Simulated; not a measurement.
**BSiO (doublet): PBE, BLYP, r2SCAN, B97M-V, PBE0, B3LYP, wB97M-V over vertical spin and charge gaps, def2-QZVPP**

How well do these functionals follow the top wave-function level for BSiO (doublet) over vertical spin and charge gaps?

Method: def2-QZVPP, all electrons in the functionals; program: unnamed code, Gaussian basis.

The runs, in order: PBE, BLYP, r2SCAN, B97M-V, PBE0, B3LYP, wB97M-V, at charge 0, doublet; charge 0, quartet; charge 1, singlet; charge 1, triplet.

2 further runs of the same task are left out: 2 set aside as unsound or not needed.

## (1) The geometry

The geometry is a PBE0/def2-TZVP stationary point (not a proven minimum).

3 atoms, charge 0, spin multiplicity 2.

Atoms are counted from 1 here; the program's logs count them from 0.

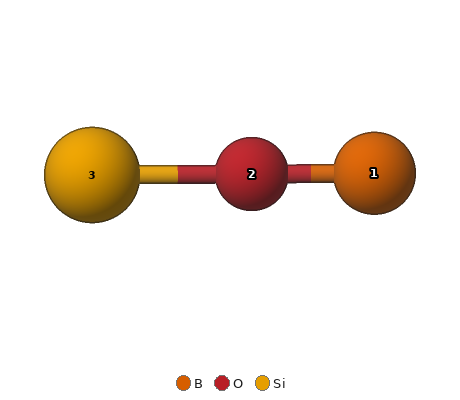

The geometry (boron orange, oxygen red, silicon amber); atoms are numbered from 1 in the order of the file.

No dispersion term is added; B97M-V, wB97M-V hold VV10 nonlocal correlation. B3LYP takes the VWN-RPA correlation.

The geometry shown and the zero of energy belong to the point charge 0, doublet. The yardstick, UCCSD(T), and other wave-function levels (R restricted, U unrestricted, valence and pair active spaces) come from earlier runs.

## (2) PBE, charge 0, doublet

Contents of in.yaml:

```yaml
crystal:
  periodic: [false, false, false]
  atoms:
    - {symbol: B, position_ang: [0.000000, 0.000000, -1.421400]}
    - {symbol: O, position_ang: [0.000000, 0.000000, -0.129200]}
    - {symbol: Si, position_ang: [0.000000, 0.000000, 1.550600]}
basis:
  gaussian: {orbitals: "def2-QZVPP.json"}
magnetization: {spin_polarized: true, initial_magnetization: 1}
hamiltonian: {xc: {name: PBE}}
output: {orbitals: {seedname: orbitals}}
```

Command:

```console
dft run in.yaml --threads 1 --pin off --events-out ev --progress --plain --max-ram 2393MiB
```

What it wrote (excerpt; [...] marks lines left out):

```text
Functional definition: PBE
  name "PBE"
  cite "Perdew, Burke & Ernzerhof, Phys. Rev. Lett. 77, 3865 (1996) doi:10.1103/PhysRevLett.77.3865"
  parent pbe
[...]
724 factors; their error is unknown
[...]
mean field -10593.12066726 eV, -389.2900042468 hartree, gradient 1.5e-5 eV, S^2 0.755737; 7 other end points of the search recorded, 0 dependent functions left out
reference -10593.12070288 eV, -389.2900055556 hartree; 14, 13 occupied and 170, 171 virtual orbitals, 724 factors
Total energy: -10593.12070288 eV, -389.2900055556 hartree
```

Wall time 24 s (1 thread of Arm Neoverse V2, shared host); peak memory 0.37 GiB.

From the report: ⟨S²⟩ of the determinant 0.756 (pure doublet: 0.75).

## (3) PBE, charge 0, quartet

in.yaml: that of step 2 with these lines changed.

```diff
@@ -8,3 +8,3 @@
   gaussian: {orbitals: "def2-QZVPP.json"}
-magnetization: {spin_polarized: true, initial_magnetization: 1}
+magnetization: {spin_polarized: true, initial_magnetization: 3}
 hamiltonian: {xc: {name: PBE}}
```

Launched as before.

What it wrote (excerpt; [...] marks lines left out):

```text
Functional definition: PBE
  name "PBE"
  cite "Perdew, Burke & Ernzerhof, Phys. Rev. Lett. 77, 3865 (1996) doi:10.1103/PhysRevLett.77.3865"
  parent pbe
[...]
724 factors; their error is unknown
[...]
mean field -10591.38286121 eV, -389.2261410521 hartree, gradient 1.1e-5 eV, S^2 3.770507; 4 other end points of the search recorded, 0 dependent functions left out
reference -10591.38290460 eV, -389.2261426470 hartree; 15, 12 occupied and 169, 172 virtual orbitals, 724 factors
Total energy: -10591.38290460 eV, -389.2261426470 hartree
```

Wall time 12 s (1 thread of Arm Neoverse V2, shared host); peak memory 0.32 GiB.

From the report: ⟨S²⟩ of the determinant 3.771 (pure quartet: 3.75).

From charge 0, doublet: +167.7 kJ/mol.

## (4) PBE, charge 1, singlet

in.yaml: that of step 3 with these lines changed.

```diff
@@ -8,3 +8,4 @@
   gaussian: {orbitals: "def2-QZVPP.json"}
-magnetization: {spin_polarized: true, initial_magnetization: 3}
+total_charge: 1
+magnetization: {spin_polarized: true, initial_magnetization: 0}
 hamiltonian: {xc: {name: PBE}}
```

The command is unchanged.

What it wrote (excerpt; [...] marks lines left out):

```text
Functional definition: PBE
  name "PBE"
  cite "Perdew, Burke & Ernzerhof, Phys. Rev. Lett. 77, 3865 (1996) doi:10.1103/PhysRevLett.77.3865"
  parent pbe
[...]
724 factors; their error is unknown
[...]
mean field -10585.28101230 eV, -389.0019022407 hartree, gradient 6.2e-6 eV, S^2 0.266700; 20 other end points of the search recorded, 0 dependent functions left out
reference -10585.28105068 eV, -389.0019036514 hartree; 13, 13 occupied and 171, 171 virtual orbitals, 724 factors
Total energy: -10585.28105068 eV, -389.0019036514 hartree
```

Wall time 50 s (1 thread of Arm Neoverse V2, shared host); peak memory 0.42 GiB.

From the report: ⟨S²⟩ of the determinant 0.267 (pure singlet: 0.00).

From charge 0, doublet: +756.4 kJ/mol.

## (5) PBE, charge 1, triplet

in.yaml: that of step 4 with these lines changed.

```diff
@@ -9,3 +9,3 @@
 total_charge: 1
-magnetization: {spin_polarized: true, initial_magnetization: 0}
+magnetization: {spin_polarized: true, initial_magnetization: 2}
 hamiltonian: {xc: {name: PBE}}
```

Same command.

What it wrote (excerpt; [...] marks lines left out):

```text
Functional definition: PBE
  name "PBE"
  cite "Perdew, Burke & Ernzerhof, Phys. Rev. Lett. 77, 3865 (1996) doi:10.1103/PhysRevLett.77.3865"
  parent pbe
[...]
724 factors; their error is unknown
[...]
mean field -10584.38886204 eV, -388.9691163235 hartree, gradient 3.0e-6 eV, S^2 2.013223; 5 other end points of the search recorded, 0 dependent functions left out
reference -10584.38890851 eV, -388.9691180311 hartree; 14, 12 occupied and 170, 172 virtual orbitals, 724 factors
Total energy: -10584.38890851 eV, -388.9691180311 hartree
```

It took 13 s on 1 thread of Arm Neoverse V2, shared host; peak memory 0.35 GiB.

From the report: ⟨S²⟩ of the determinant 2.013 (pure triplet: 2.00).

From charge 0, doublet: +842.5 kJ/mol.

## (6) BLYP, charge 0, doublet

in.yaml: that of step 5 with these lines changed.

```diff
@@ -8,5 +8,3 @@
   gaussian: {orbitals: "def2-QZVPP.json"}
-total_charge: 1
-magnetization: {spin_polarized: true, initial_magnetization: 2}
-hamiltonian: {xc: {name: PBE}}
-output: {orbitals: {seedname: orbitals}}
+magnetization: {spin_polarized: true, initial_magnetization: 1}
+hamiltonian: {xc: {name: BLYP}}
```

The command is unchanged.

What it wrote (excerpt; [...] marks lines left out):

```text
Functional definition: BLYP
  name "BLYP"
  cite "Becke, Phys. Rev. A 38, 3098 (1988) doi:10.1103/PhysRevA.38.3098"
  cite "Lee, Yang & Parr, Phys. Rev. B 37, 785 (1988) doi:10.1103/PhysRevB.37.785"
[...]
724 factors; their error is unknown
[...]
mean field -10600.30835058 eV, -389.5541467369 hartree, gradient 1.0e-5 eV, S^2 0.754235; 7 other end points of the search recorded, 0 dependent functions left out
reference -10600.30861059 eV, -389.5541562920 hartree; 14, 13 occupied and 170, 171 virtual orbitals, 724 factors
Total energy: -10600.30861059 eV, -389.5541562920 hartree
```

Run time: 26 s. Hardware: 1 thread of Arm Neoverse V2, shared host; peak memory 0.37 GiB.

From the report: ⟨S²⟩ of the determinant 0.754 (pure doublet: 0.75).

## (7) BLYP, charge 0, quartet

in.yaml: that of step 6 with these lines changed.

```diff
@@ -8,3 +8,3 @@
   gaussian: {orbitals: "def2-QZVPP.json"}
-magnetization: {spin_polarized: true, initial_magnetization: 1}
+magnetization: {spin_polarized: true, initial_magnetization: 3}
 hamiltonian: {xc: {name: BLYP}}
```

Launched as before.

What it wrote (excerpt; [...] marks lines left out):

```text
Functional definition: BLYP
  name "BLYP"
  cite "Becke, Phys. Rev. A 38, 3098 (1988) doi:10.1103/PhysRevA.38.3098"
  cite "Lee, Yang & Parr, Phys. Rev. B 37, 785 (1988) doi:10.1103/PhysRevB.37.785"
[...]
724 factors; their error is unknown
[...]
mean field -10598.29325038 eV, -389.4800931703 hartree, gradient 4.3e-6 eV, S^2 3.763435; 5 other end points of the search recorded, 0 dependent functions left out
reference -10598.29352940 eV, -389.4801034239 hartree; 15, 12 occupied and 169, 172 virtual orbitals, 724 factors
Total energy: -10598.29352940 eV, -389.4801034239 hartree
```

Wall time 17 s (1 thread of Arm Neoverse V2, shared host); peak memory 0.34 GiB.

From the report: ⟨S²⟩ of the determinant 3.763 (pure quartet: 3.75).

From charge 0, doublet: +194.4 kJ/mol.

## (8) BLYP, charge 1, singlet

in.yaml: that of step 7 with these lines changed.

```diff
@@ -8,3 +8,4 @@
   gaussian: {orbitals: "def2-QZVPP.json"}
-magnetization: {spin_polarized: true, initial_magnetization: 3}
+total_charge: 1
+magnetization: {spin_polarized: true, initial_magnetization: 0}
 hamiltonian: {xc: {name: BLYP}}
```

Launched as before.

What it wrote (excerpt; [...] marks lines left out):

```text
Functional definition: BLYP
  name "BLYP"
  cite "Becke, Phys. Rev. A 38, 3098 (1988) doi:10.1103/PhysRevA.38.3098"
  cite "Lee, Yang & Parr, Phys. Rev. B 37, 785 (1988) doi:10.1103/PhysRevB.37.785"
[...]
724 factors; their error is unknown
[...]
mean field -10592.66299031 eV, -389.2731849289 hartree, gradient 8.8e-6 eV, S^2 0.236170; 19 other end points of the search recorded, 0 dependent functions left out
reference -10592.66327537 eV, -389.2731954047 hartree; 13, 13 occupied and 171, 171 virtual orbitals, 724 factors
Total energy: -10592.66327537 eV, -389.2731954047 hartree
```

Wall time 62 s (1 thread of Arm Neoverse V2, shared host); peak memory 0.41 GiB.

From the report: ⟨S²⟩ of the determinant 0.236 (pure singlet: 0.00).

From charge 0, doublet: +737.7 kJ/mol.

## (9) BLYP, charge 1, triplet

in.yaml: that of step 8 with these lines changed.

```diff
@@ -9,3 +9,3 @@
 total_charge: 1
-magnetization: {spin_polarized: true, initial_magnetization: 0}
+magnetization: {spin_polarized: true, initial_magnetization: 2}
 hamiltonian: {xc: {name: BLYP}}
```

Launched as before.

What it wrote (excerpt; [...] marks lines left out):

```text
Functional definition: BLYP
  name "BLYP"
  cite "Becke, Phys. Rev. A 38, 3098 (1988) doi:10.1103/PhysRevA.38.3098"
  cite "Lee, Yang & Parr, Phys. Rev. B 37, 785 (1988) doi:10.1103/PhysRevB.37.785"
[...]
724 factors; their error is unknown
[...]
mean field -10591.58028433 eV, -389.2333962182 hartree, gradient 2.9e-5 eV, S^2 2.009141; 3 other end points of the search recorded, 0 dependent functions left out
reference -10591.58058117 eV, -389.2334071270 hartree; 14, 12 occupied and 170, 172 virtual orbitals, 724 factors
Total energy: -10591.58058117 eV, -389.2334071270 hartree
```

Wall time 14 s (1 thread of Arm Neoverse V2, shared host); peak memory 0.34 GiB.

From the report: ⟨S²⟩ of the determinant 2.009 (pure triplet: 2.00).

From charge 0, doublet: +842.1 kJ/mol.

## (10) r2SCAN, charge 0, doublet

in.yaml: that of step 9 with these lines changed.

```diff
@@ -8,4 +8,3 @@
   gaussian: {orbitals: "def2-QZVPP.json"}
-total_charge: 1
-magnetization: {spin_polarized: true, initial_magnetization: 2}
-hamiltonian: {xc: {name: BLYP}}
+magnetization: {spin_polarized: true, initial_magnetization: 1}
+hamiltonian: {xc: {name: r2SCAN}}
```

The command is unchanged.

What it wrote (excerpt; [...] marks lines left out):

```text
Functional definition: r2SCAN
  name "r2SCAN"
  cite "Furness, Kaplan, Ning, Perdew & Sun, J. Phys. Chem. Lett. 11, 8208 (2020) doi:10.1021/acs.jpclett.0c02405"
  cite "Furness, Kaplan, Ning, Perdew & Sun, J. Phys. Chem. Lett. 11, 9248 (2020) doi:10.1021/acs.jpclett.0c03077"
  parent r2scan
[...]
724 factors; their error is unknown
[...]
mean field -10598.01201104 eV, -389.4697578150 hartree, gradient 2.2e-5 eV, S^2 0.762502; 12 other end points of the search recorded, 0 dependent functions left out
reference -10598.01202671 eV, -389.4697583912 hartree; 14, 13 occupied and 170, 171 virtual orbitals, 724 factors
Total energy: -10598.01202671 eV, -389.4697583912 hartree
```

Run time: 62 s. Hardware: 1 thread of Arm Neoverse V2, shared host; peak memory 0.44 GiB.

From the report: ⟨S²⟩ of the determinant 0.763 (pure doublet: 0.75).

## (11) r2SCAN, charge 0, quartet

in.yaml: that of step 10 with these lines changed.

```diff
@@ -8,3 +8,3 @@
   gaussian: {orbitals: "def2-QZVPP.json"}
-magnetization: {spin_polarized: true, initial_magnetization: 1}
+magnetization: {spin_polarized: true, initial_magnetization: 3}
 hamiltonian: {xc: {name: r2SCAN}}
```

Same command.

What it wrote (excerpt; [...] marks lines left out):

```text
Functional definition: r2SCAN
  name "r2SCAN"
  cite "Furness, Kaplan, Ning, Perdew & Sun, J. Phys. Chem. Lett. 11, 8208 (2020) doi:10.1021/acs.jpclett.0c02405"
  cite "Furness, Kaplan, Ning, Perdew & Sun, J. Phys. Chem. Lett. 11, 9248 (2020) doi:10.1021/acs.jpclett.0c03077"
  parent r2scan
[...]
724 factors; their error is unknown
[...]
mean field -10596.39033679 eV, -389.4101623857 hartree, gradient 4.4e-5 eV, S^2 3.792713; 4 other end points of the search recorded, 0 dependent functions left out
reference -10596.39035541 eV, -389.4101630701 hartree; 15, 12 occupied and 169, 172 virtual orbitals, 724 factors
Total energy: -10596.39035541 eV, -389.4101630701 hartree
```

Run time: 26 s. Hardware: 1 thread of Arm Neoverse V2, shared host; peak memory 0.37 GiB.

From the report: ⟨S²⟩ of the determinant 3.793 (pure quartet: 3.75).

From charge 0, doublet: +156.5 kJ/mol.

## (12) r2SCAN, charge 1, singlet

in.yaml: that of step 11 with these lines changed.

```diff
@@ -8,3 +8,4 @@
   gaussian: {orbitals: "def2-QZVPP.json"}
-magnetization: {spin_polarized: true, initial_magnetization: 3}
+total_charge: 1
+magnetization: {spin_polarized: true, initial_magnetization: 0}
 hamiltonian: {xc: {name: r2SCAN}}
```

The command is unchanged.

What it wrote (excerpt; [...] marks lines left out):

```text
Functional definition: r2SCAN
  name "r2SCAN"
  cite "Furness, Kaplan, Ning, Perdew & Sun, J. Phys. Chem. Lett. 11, 8208 (2020) doi:10.1021/acs.jpclett.0c02405"
  cite "Furness, Kaplan, Ning, Perdew & Sun, J. Phys. Chem. Lett. 11, 9248 (2020) doi:10.1021/acs.jpclett.0c03077"
  parent r2scan
[...]
724 factors; their error is unknown
[...]
mean field -10590.04998987 eV, -389.1771589339 hartree, gradient 2.9e-6 eV, S^2 0.310450; 20 other end points of the search recorded, 0 dependent functions left out
reference -10590.05000468 eV, -389.1771594784 hartree; 13, 13 occupied and 171, 171 virtual orbitals, 724 factors
Total energy: -10590.05000468 eV, -389.1771594784 hartree
```

It took 2.3 min on 1 thread of Arm Neoverse V2, shared host; peak memory 0.49 GiB.

From the report: ⟨S²⟩ of the determinant 0.310 (pure singlet: 0.00).

From charge 0, doublet: +768.2 kJ/mol.

## (13) r2SCAN, charge 1, triplet

in.yaml: that of step 12 with these lines changed.

```diff
@@ -9,3 +9,3 @@
 total_charge: 1
-magnetization: {spin_polarized: true, initial_magnetization: 0}
+magnetization: {spin_polarized: true, initial_magnetization: 2}
 hamiltonian: {xc: {name: r2SCAN}}
```

The command is unchanged.

What it wrote (excerpt; [...] marks lines left out):

```text
Functional definition: r2SCAN
  name "r2SCAN"
  cite "Furness, Kaplan, Ning, Perdew & Sun, J. Phys. Chem. Lett. 11, 8208 (2020) doi:10.1021/acs.jpclett.0c02405"
  cite "Furness, Kaplan, Ning, Perdew & Sun, J. Phys. Chem. Lett. 11, 9248 (2020) doi:10.1021/acs.jpclett.0c03077"
  parent r2scan
[...]
724 factors; their error is unknown
[...]
mean field -10589.36839936 eV, -389.1521109446 hartree, gradient 6.1e-5 eV, S^2 2.025095; 1 other end points of the search recorded, 0 dependent functions left out
reference -10589.36841645 eV, -389.1521115727 hartree; 14, 12 occupied and 170, 172 virtual orbitals, 724 factors
Total energy: -10589.36841645 eV, -389.1521115727 hartree
```

Run time: 16 s. Hardware: 1 thread of Arm Neoverse V2, shared host; peak memory 0.33 GiB.

From the report: ⟨S²⟩ of the determinant 2.025 (pure triplet: 2.00).

From charge 0, doublet: +834.0 kJ/mol.

## (14) B97M-V, charge 0, doublet

in.yaml: that of step 13 with these lines changed.

```diff
@@ -8,4 +8,3 @@
   gaussian: {orbitals: "def2-QZVPP.json"}
-total_charge: 1
-magnetization: {spin_polarized: true, initial_magnetization: 2}
-hamiltonian: {xc: {name: r2SCAN}}
+magnetization: {spin_polarized: true, initial_magnetization: 1}
+hamiltonian: {xc: {name: B97M-V}}
```

The command is unchanged.

What it wrote (excerpt; [...] marks lines left out):

```text
Functional definition: B97M-V
  name "B97M-V"
  cite "Mardirossian & Head-Gordon, J. Chem. Phys. 142, 074111 (2015) doi:10.1063/1.4907719"
  cite "Becke, J. Chem. Phys. 107, 8554 (1997) doi:10.1063/1.475007"
  cite "Vydrov & Van Voorhis, J. Chem. Phys. 133, 244103 (2010) doi:10.1063/1.3521275"
  # Of w^i u^j: cxij and so on, Table III.
[...]
  gx(w, u) = cx00 + cx01*u + cx02*u^2 + (cx10 + cx11*u)*w
[...]
  gos(w, u) = cos00 + cos01*u + cos03*u^3 + cos10*w + cos32*w^3*u^2
[...]
      + integral(e_c_pw_mod_opposite_spin*gos(b97_w_opposite, b97_u_opposite)) + vv10(b, c)
724 factors; their error is unknown
[...]
mean field -10597.98817222 eV, -389.4688817545 hartree, gradient 2.8e-5 eV, S^2 0.755552; 7 other end points of the search recorded, 0 dependent functions left out
reference -10597.98822508 eV, -389.4688836971 hartree; 14, 13 occupied and 170, 171 virtual orbitals, 724 factors
Total energy: -10597.98822508 eV, -389.4688836971 hartree
```

Wall time 67 s (1 thread of Arm Neoverse V2, shared host); peak memory 0.46 GiB.

From the report: ⟨S²⟩ of the determinant 0.756 (pure doublet: 0.75).

## (15) B97M-V, charge 0, quartet

in.yaml: that of step 14 with these lines changed.

```diff
@@ -8,3 +8,3 @@
   gaussian: {orbitals: "def2-QZVPP.json"}
-magnetization: {spin_polarized: true, initial_magnetization: 1}
+magnetization: {spin_polarized: true, initial_magnetization: 3}
 hamiltonian: {xc: {name: B97M-V}}
```

The command is unchanged.

What it wrote (excerpt; [...] marks lines left out):

```text
Functional definition: B97M-V
  name "B97M-V"
  cite "Mardirossian & Head-Gordon, J. Chem. Phys. 142, 074111 (2015) doi:10.1063/1.4907719"
  cite "Becke, J. Chem. Phys. 107, 8554 (1997) doi:10.1063/1.475007"
  cite "Vydrov & Van Voorhis, J. Chem. Phys. 133, 244103 (2010) doi:10.1063/1.3521275"
  # Of w^i u^j: cxij and so on, Table III.
[...]
  gx(w, u) = cx00 + cx01*u + cx02*u^2 + (cx10 + cx11*u)*w
[...]
  gos(w, u) = cos00 + cos01*u + cos03*u^3 + cos10*w + cos32*w^3*u^2
[...]
      + integral(e_c_pw_mod_opposite_spin*gos(b97_w_opposite, b97_u_opposite)) + vv10(b, c)
724 factors; their error is unknown
[...]
mean field -10595.91623219 eV, -389.3927393630 hartree, gradient 2.1e-5 eV, S^2 3.777638; 5 other end points of the search recorded, 0 dependent functions left out
reference -10595.91629287 eV, -389.3927415929 hartree; 15, 12 occupied and 169, 172 virtual orbitals, 724 factors
Total energy: -10595.91629287 eV, -389.3927415929 hartree
```

It took 55 s on 1 thread of Arm Neoverse V2, shared host; peak memory 0.49 GiB.

From the report: ⟨S²⟩ of the determinant 3.778 (pure quartet: 3.75).

From charge 0, doublet: +199.9 kJ/mol.

## (16) B97M-V, charge 1, singlet

in.yaml: that of step 15 with these lines changed.

```diff
@@ -8,3 +8,4 @@
   gaussian: {orbitals: "def2-QZVPP.json"}
-magnetization: {spin_polarized: true, initial_magnetization: 3}
+total_charge: 1
+magnetization: {spin_polarized: true, initial_magnetization: 0}
 hamiltonian: {xc: {name: B97M-V}}
```

Same command.

What it wrote (excerpt; [...] marks lines left out):

```text
Functional definition: B97M-V
  name "B97M-V"
  cite "Mardirossian & Head-Gordon, J. Chem. Phys. 142, 074111 (2015) doi:10.1063/1.4907719"
  cite "Becke, J. Chem. Phys. 107, 8554 (1997) doi:10.1063/1.475007"
  cite "Vydrov & Van Voorhis, J. Chem. Phys. 133, 244103 (2010) doi:10.1063/1.3521275"
  # Of w^i u^j: cxij and so on, Table III.
[...]
  gx(w, u) = cx00 + cx01*u + cx02*u^2 + (cx10 + cx11*u)*w
[...]
  gos(w, u) = cos00 + cos01*u + cos03*u^3 + cos10*w + cos32*w^3*u^2
[...]
      + integral(e_c_pw_mod_opposite_spin*gos(b97_w_opposite, b97_u_opposite)) + vv10(b, c)
724 factors; their error is unknown
[...]
mean field -10590.20708271 eV, -389.1829319895 hartree, gradient 1.1e-5 eV, S^2 0.084627; 16 other end points of the search recorded, 0 dependent functions left out
reference -10590.20713725 eV, -389.1829339938 hartree; 13, 13 occupied and 171, 171 virtual orbitals, 724 factors
Total energy: -10590.20713725 eV, -389.1829339938 hartree
```

Wall time 2.1 min (1 thread of Arm Neoverse V2, shared host); peak memory 0.54 GiB.

From the report: ⟨S²⟩ of the determinant 0.085 (pure singlet: 0.00).

From charge 0, doublet: +750.8 kJ/mol.

## (17) B97M-V, charge 1, triplet

in.yaml: that of step 16 with these lines changed.

```diff
@@ -9,3 +9,3 @@
 total_charge: 1
-magnetization: {spin_polarized: true, initial_magnetization: 0}
+magnetization: {spin_polarized: true, initial_magnetization: 2}
 hamiltonian: {xc: {name: B97M-V}}
```

Launched as before.

What it wrote (excerpt; [...] marks lines left out):

```text
Functional definition: B97M-V
  name "B97M-V"
  cite "Mardirossian & Head-Gordon, J. Chem. Phys. 142, 074111 (2015) doi:10.1063/1.4907719"
  cite "Becke, J. Chem. Phys. 107, 8554 (1997) doi:10.1063/1.475007"
  cite "Vydrov & Van Voorhis, J. Chem. Phys. 133, 244103 (2010) doi:10.1063/1.3521275"
  # Of w^i u^j: cxij and so on, Table III.
[...]
  gx(w, u) = cx00 + cx01*u + cx02*u^2 + (cx10 + cx11*u)*w
[...]
  gos(w, u) = cos00 + cos01*u + cos03*u^3 + cos10*w + cos32*w^3*u^2
[...]
      + integral(e_c_pw_mod_opposite_spin*gos(b97_w_opposite, b97_u_opposite)) + vv10(b, c)
724 factors; their error is unknown
[...]
mean field -10589.03409357 eV, -389.1398254336 hartree, gradient 3.2e-5 eV, S^2 2.016018; 2 other end points of the search recorded, 0 dependent functions left out
reference -10589.03416065 eV, -389.1398278989 hartree; 14, 12 occupied and 170, 172 virtual orbitals, 724 factors
Total energy: -10589.03416065 eV, -389.1398278989 hartree
```

Run time: 29 s. Hardware: 1 thread of Arm Neoverse V2, shared host; peak memory 0.42 GiB.

From the report: ⟨S²⟩ of the determinant 2.016 (pure triplet: 2.00).

From charge 0, doublet: +863.9 kJ/mol.

[end of part 1 of 2]
